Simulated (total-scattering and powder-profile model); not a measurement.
# Ripples and resolution in the pair distribution function of Cs₂NaScF₆

Cs₂NaScF₆ in the cubic space group Fm3̄m, a = 8.993 Å (computed by DFT). G(r) was computed from the structure for X-rays, with the data cut at Q = 8 and 12 Å⁻¹.

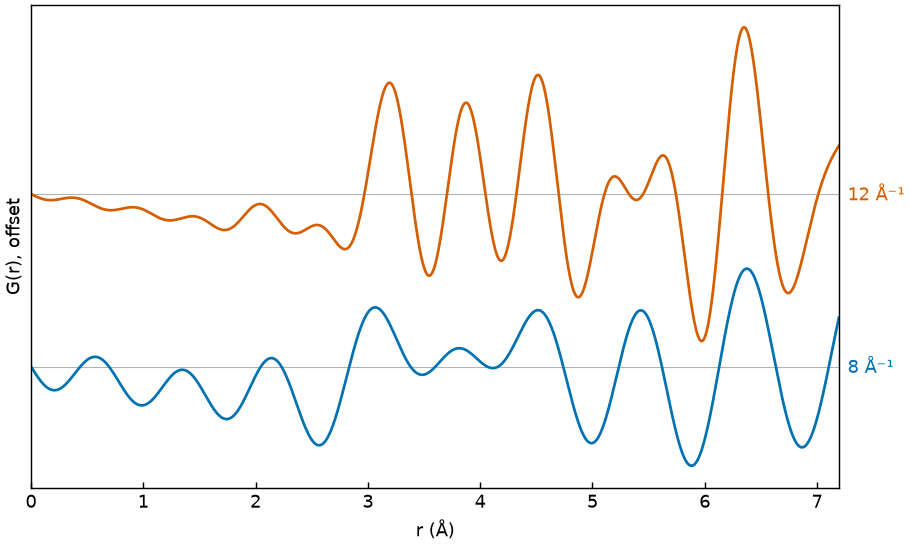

Two distances can be told apart only if they differ by about π/Q_max, which is 0.39 Å at 8 Å⁻¹ and 0.26 Å at 12 Å⁻¹. The cut also leaves ripples around every peak, with a period of about 2π/Q_max, 0.79 Å in the lowest curve. They are no distances, though they look like small peaks. The structure is taken as given: this run doesn't tell whether it is the form that the compound takes at room conditions.
